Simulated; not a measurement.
# Optical response of GdTe, part 2 of 2

What colour and refractive index does GdTe have at this level of theory?

DFT, PBE, plane-wave PAW, default files, scalar-relativistic, independent-particle optical response without local fields.

So far. Step 2 (Ground state and bands): There are states at the Fermi level within the smearing, so the occupations stay smeared and the carriers get a Drude term. The cell is left with a pressure of 0.5 GPa, as it stands unrelaxed at this level.

## 3. Spectrum

The spectrum is a sum over vertical transitions between filled and empty bands at the fixed density, so many empty bands are needed.

This step: DFT, PBE, plane-wave PAW, default files, scalar-relativistic, independent-particle optical response without local fields.

Input file input.yaml:

```yaml
crystal:
  lattice:
    - [4.1415481358, 0.0, 0.0]
    - [-2.0707740679, 3.5866858966, 0.0]
    - [0.0, 0.0, 4.10524389]
  atoms:
    - { symbol: Gd, position: [0.0, 0.0, 0.5], spin: 7.0 }
    - { symbol: Te, position: [0.6666666667, 0.3333333333, 0.0] }
magnetization:
  spin_polarized: true
kpoints:
  mp_grid: { grid: [8, 8, 7] }
scf:
  occupations: { method: fermi_dirac, width: 0.1 }
hamiltonian:
  xc: pbe
  pseudopotentials: { kind: paw }
output:
  optics:
    e_range: [0, 30]
    de: 0.05
    sigma: 0.15
    drude_damping: 0.03
    nscf_kmesh: { grid: [11, 11, 10] }
    bands: auto
```

Run with:

```
> dft run input.yaml --threads 2 --pin off --max-ram 5120MiB --backend cpu --events-out ev --progress --plain --runs-dir out
```

Numbers of over 12 decimals in the logs are rounded to 6 here.

What it wrote:

```text
[...]
Crystal: 2 atoms, lattice volume = 60.981 Å³
Basis set: ecut = 420 eV, 1177 PW (Γ)
Bands: 25, of which v1, the nominal top of the filled ones, is band 17 counted from 1 (16 counted from 0)
Symmetry: 12 space group operations
[...]
k-points: 40 of 448 (time reversal used)
[...]
Starting moments: Σ|m| = 7 μB on 1 of 2 sites
[...]
SCF iter   1: F=—  HF=-16315.855868 eV  |F-HF|=—  |Δ(HF+E_count)|=         —  Δρ=3.17e-2 (↑3.17e-2 ↓2.15e-2)  dr2=3.43e0  dr2_m=3.60e-2  M=7.091 μB ∫|m|=7.168 μB  β_m=0.30  ethr=3.10e-3  ⟨swp⟩=5.5  Hψ=8531  notcnv=0
[...]
SCF iter  16: F=-16315.002172 eV  HF=-16315.002172 eV  |F-HF|=0.00e0  |Δ(HF+E_count)|=    0.00e0  Δρ=5.22e-8 (↑1.05e-8 ↓5.22e-8)  dr2=1.56e-12  dr2_m=3.92e-13  M=7.678 μB ∫|m|=7.776 μB  ethr=1.00e-12  ⟨swp⟩=1.6  Hψ=4529  notcnv=0
SCF 1 converged in 16 iterations: F = -16315.002172 eV  dr2 = 1.56e-12
[...]
the search or the solves at the SCF's close seem to have found levels that the self-consistency loop had missed (the run counts 1). By its estimate they hold under 1e-12 electrons; where the run keeps them, the occupations were computed again with them
NSCF: frozen V_eff on 96 k-points
output.optics: what the bands over the 91 summed would add to eps1, eps2 and the energy-loss function is held between a lower and an upper bound (5 Lanczos steps). eps1, eps2 and their loss function (loss_summed_bands) are given on every row as the summed bands alone make them. Along an axis, on a row where the two bounds hold the loss function to about 1 % of the greater of itself and 0.5 % of |1/eps|, its cell (loss_completed) is given, with the completed eps1 and eps2 that it is formed of (a cell that is left empty reads nan in the table and null in the record). The two bounds hold it so along every axis on all 600 rows up to 30.000 eV. [rest of the remark cut]
SCF converged after 16 iterations
Magnetization: 7.6778 μB (20.8389 up, 13.1611 down)
Absolute magnetization: 7.7767 μB (∫|ρ↑−ρ↓|, with the PAW one-centre terms)
[...]
Per-site moments (μB) at R_I (Å): [(7.163712, 1.299914), (-0.036806, 1.299914)]
Free energy (F): -16315.002172 eV
[...]
Internal energy: -16314.920729 eV  (E = F + TS)
E sigma→0 (E₀):  -16314.961451 eV
Entropy (-TS):   -0.081443 eV (-40.721 meV/atom)
Fermi energy:    12.187753 eV
[...]
--- Band table (eV; the first three rows and the last of 80) ---
  k-point 0 ↑: bands = [... 13 lower, 7.4313, 7.4412, 7.4412, 7.4630, 9.9660, 9.9660, 10.3792, 10.7106, ... 4 higher]
  k-point 1 ↑: bands = [... 13 lower, 7.4201, 7.4482, 7.4482, 7.4631, 8.9308, 10.0673, 10.0673, 11.9201, ... 4 higher]
  k-point 2 ↑: bands = [... 13 lower, 7.4151, 7.4626, 7.4626, 7.4633, 7.6697, 10.3017, 10.3017, 13.0396, ... 4 higher]
  k-point 39 ↓: bands = [... 13 lower, 12.5303, 12.5603, 12.6071, 12.6166, 12.6269, 12.6521, 12.6532, 13.6192, ... 4 higher]
```

Wall time 23 min (2 threads of Arm Neoverse N1, shared host); peak memory 2.6 GiB; 24 min of CPU time.

Read-outs, printed or worked out from the files:

- magnetization: 7.678 μB
- absolute magnetization: 7.777 μB
- site moments: 7.164, -0.03681 μB
- main peak of the optical conductivity above 1 eV, first axis: 5.212 eV
- Drude plasma energy, first axis: 2.162 eV
- bands summed: 91
- spectra valid up to: 49.76 eV
- program's estimate of the k-sum error in Im epsilon: 0.5 %
- electrons in the f-sum: 30.62

The Im ε has structure finer than the step of the table below, so its rows give means over 2 eV, whole bins alone (the curve runs from 0.3 to 30 eV). Peaks (eV: height): E ∥ x or y 2.4: 10.3, 5.2: 14.3; E ∥ z 2.4: 15.1, 3.9: 15.1, 5.0: 14.8, 25.2: 2.07.

Im ε against photon energy; means over each step:

```csv
photon energy (eV),E ∥ x or y,E ∥ z
2,7.85,8.76
4,8.60,11.3
6,8.68,9.67
8,3.63,3.27
10,1.89,1.32
12,1.03,0.820
14,0.562,0.456
16,0.346,0.250
18,0.183,0.139
20,0.215,0.171
22,0.601,0.346
24,1.25,1.28
26,1.42,1.45
28,0.439,0.468
```

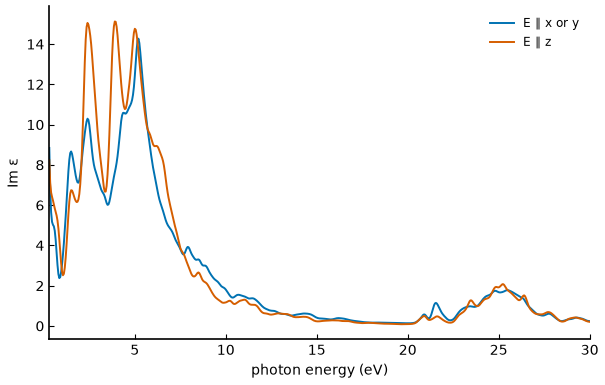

Im ε, plotted against photon energy.

Table of Re ε by photon energy:

```
photon energy (eV)  E ∥ x or y    E ∥ z
                 2        9.95     15.2
                 4        7.81     5.17
                 6       -3.01    -2.47
                 8       -1.66    -3.32
                10       -1.40    -1.28
                12      -0.820   -0.828
                14      0.0441  -0.0995
                16       0.381    0.323
                18       0.660    0.633
                20        1.11     1.06
                22       0.897     1.15
                24        1.59     1.62
                26       0.106    0.108
                28      0.0391  0.00339
                30       0.383    0.376
```

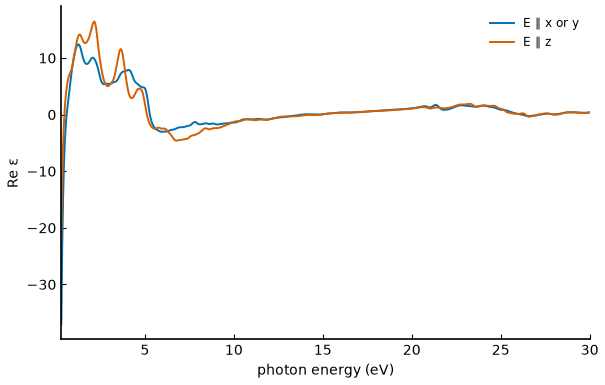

Re ε, plotted against photon energy.

The loss function −Im 1/ε at q → 0 has structure finer than the step of the table below, so its rows give means over 2 eV, whole bins alone (the curve runs from 0.3 to 30 eV). Peaks (eV: height): E ∥ x or y 15.1: 2.47, 21.8: 0.595, 28.3: 2.87, 29.7: 1.60; E ∥ z 14.9: 4.11, 28.3: 3.25, 29.7: 1.70.

The loss function −Im 1/ε at q → 0 by energy loss; means over each step:

```csv
energy loss (eV),E ∥ x or y,E ∥ z
2,0.0566,0.0382
4,0.0737,0.0669
6,0.113,0.0940
8,0.227,0.159
10,0.380,0.373
12,0.713,0.769
14,1.72,2.14
16,1.63,1.73
18,0.452,0.373
20,0.149,0.131
22,0.299,0.184
24,0.343,0.303
26,0.717,0.728
28,1.81,1.76
```

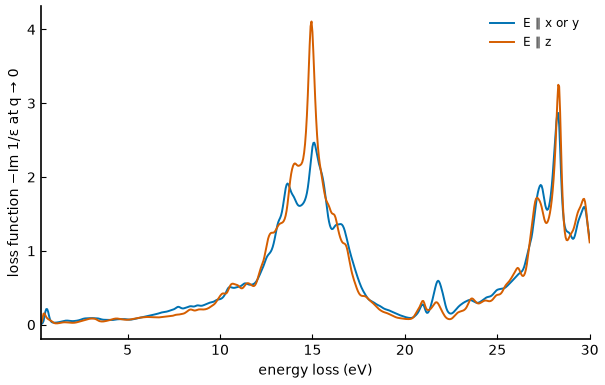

Loss function −Im 1/ε at q → 0 against energy loss.

The reflectivity at normal incidence has structure finer than the step of the table below, so its rows give means over 2 eV, whole bins alone (the curve runs from 0.3 to 30 eV). Peaks (eV: height): E ∥ x or y 2.4: 36.7, 5.5: 48.8, 10.2: 43.1, 12.1: 40.9, 26.9: 24.2, 28.1: 19.0; E ∥ z 2.4: 43.8, 7.5: 57.7, 9.3: 57.3, 11.9: 49.8, 26.6: 26.9, 28.2: 21.6.

Reflectivity at normal incidence against photon energy; means over each step:

```
photon energy (eV)  E ∥ x or y (%)  E ∥ z (%)
                 2            33.8       37.7
                 4            33.4       38.9
                 6            46.8       49.8
                 8            40.3       55.2
                10            39.8       48.5
                12            36.7       41.7
                14            21.7       28.9
                16            8.81       8.89
                18            1.75       1.74
                20           0.577      0.407
                22            2.48       1.29
                24            6.13       6.31
                26            17.3       17.8
                28            13.9       13.7
```

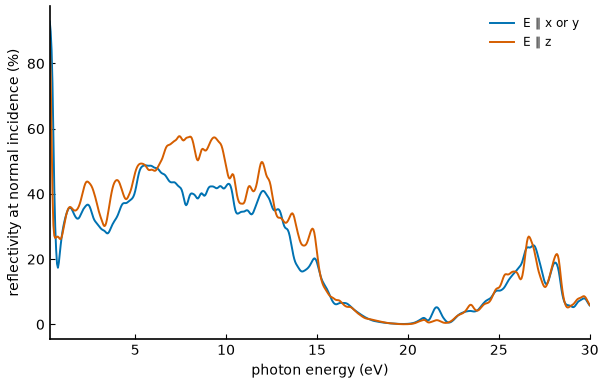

Reflectivity at normal incidence against photon energy.

Values under 1 per cm are given as 1. Table of absorption coefficient by photon energy:

```
photon energy (eV)  E ∥ x or y (1/cm)  E ∥ z (1/cm)
              2.00              2.3e5         1.8e5
              4.00              5.3e5         9.3e5
              6.00              1.5e6         1.5e6
              8.00              1.4e6         1.6e6
             10.00              1.4e6         1.2e6
             12.00              1.2e6         1.2e6
             14.00              7.3e5         7.4e5
             16.00              4.3e5         3.7e5
             18.00              1.8e5         1.7e5
             20.00              1.3e5         86936
             22.00              5.7e5         2.7e5
             24.00              1.1e6         1.0e6
             26.00              2.2e6         2.1e6
             28.00              1.3e6         1.5e6
             30.00              5.6e5         4.9e5
```

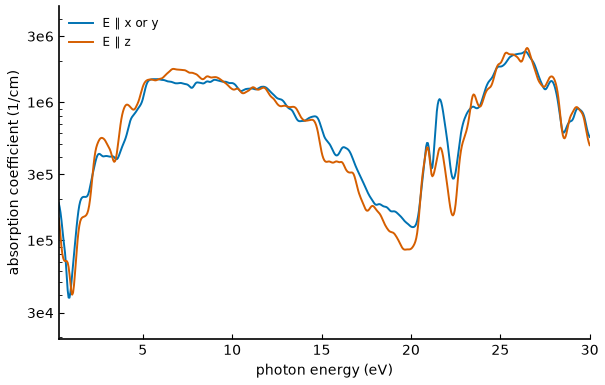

Absorption coefficient against photon energy.

At chosen wavelengths:

| wavelength (nm) | n xy | k xy | R (%) xy | 1/α xy | n z | k z | R (%) z | 1/α z |
| --- | --- | --- | --- | --- | --- | --- | --- | --- |
| 1550 | 2.40 | 0.537 | 18.9 | 230 nm | 2.84 | 0.852 | 26.6 | 145 nm |
| 532 | 3.29 | 1.528 | 36.6 | 28 nm | 4.07 | 1.796 | 43.7 | 24 nm |
| 450 | 2.74 | 1.457 | 32.0 | 25 nm | 3.07 | 1.970 | 39.9 | 18 nm |
| 405 | 2.68 | 1.310 | 29.7 | 25 nm | 2.79 | 1.555 | 33.5 | 21 nm |
| 365 | 2.69 | 1.164 | 28.2 | 25 nm | 3.10 | 1.078 | 31.0 | 27 nm |
| 308 | 3.10 | 1.333 | 33.3 | 18 nm | 3.17 | 2.309 | 44.2 | 11 nm |
| 193 | 1.40 | 2.170 | 46.5 | 7.1 nm | 1.70 | 2.516 | 50.1 | 6.1 nm |

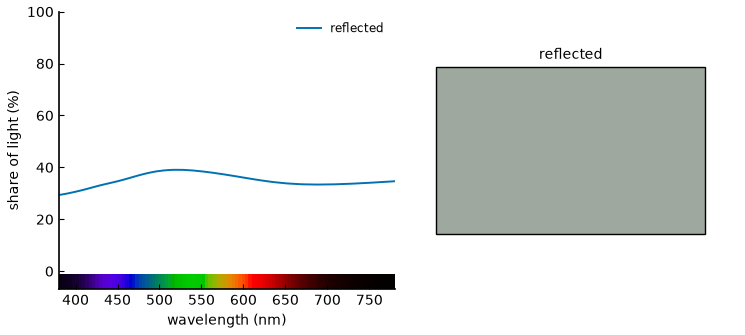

Light reflected across the visible range, with the colour that it makes of daylight (sRGB).

A polished face would reflect 38 % of daylight and look grey (CIE x = 0.311, y = 0.342 under D65).

## 4. Outcome

| Property | Result |
| --- | --- |
| gap on the path | 0 eV |
| main peak of the optical conductivity above 1 eV, first axis | 5.21 eV |
| Drude plasma energy, first axis | 2.16 eV |

At this level (PBE, independent particles) GdTe is a metal with a Drude plasma energy of 2.2 eV along x, 2.2 eV along y and 1.9 eV along z; it reflects 36 % at 550 nm for E ∥ x. Along x the bare Drude plasma energy is 2.2 eV; Re ε first rises through zero at 0.60 eV, far lower, because interband transitions screen the carriers. Im ε is 4.7 there, so the loss peak at that energy is weak. A polished face would reflect 38 % of daylight and look grey (CIE x = 0.311, y = 0.342 under D65). In the base run ε includes the program's bounded estimate of what the bands above those summed add. The carriers' damping of 0.03 eV is typed, not computed; at 0.8 eV the carriers give 11 % of Im ε along the first axis; the rest comes from the sum over bands, which at low energy also holds close bands and the noise of the mesh. Open f shells are treated without a Hubbard term, which puts f bands too near the Fermi level. Spin-orbit coupling is left out although heavy atoms are present. The magnetic state comes from one start and need not be the lowest. The Fermi-Dirac width of 0.1 eV acts as an electron temperature of 1200 K in the carriers' term. Besides steps told in other documents, this task had 1 step that the program refused or didn't finish and 1 step that ran out of time; those not told in a step above aren't shown.

[Logs are printed without paths, hosts, clocks, repeated set-up lines and the standing remarks that a program may print on its own settings, such as how far it seeks lower states.]

[Hosts, paths, dates, database ids (printed as entryN), source tags and the programs' standing remarks are cut or masked in the printed files.]
